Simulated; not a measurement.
# Magnetic order in a calculation of Mn₃CuN

Mn₃CuN, cubic, space group Pm3̄m (No. 221). Collinear spins, PBEsol. Red arrows stand for moments up, blue ones for moments down; the arrows' direction in space is only a way to draw them. Other atoms are drawn small. Thin lines mark a cell that repeats in the calculation.

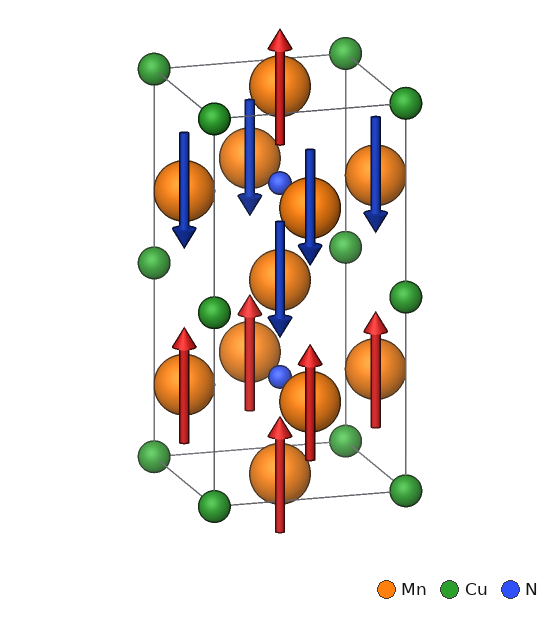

The Mn atoms carry 1.94 to 2.09 μB each, as the program attributes them to the atoms. Counted once each, as many moments point up as down, so the order is antiferromagnetic; the picture shows some atoms more than once. Whether this order is the lowest in energy takes runs of other orders to tell.

Cost of the run (SCF, PBEsol, spin-polarised, Mn3CuN, 10 atoms, k-mesh 10×10×5, cutoff 420 eV): 41 s of wall time on 4 threads of Arm Neoverse V2, shared host.
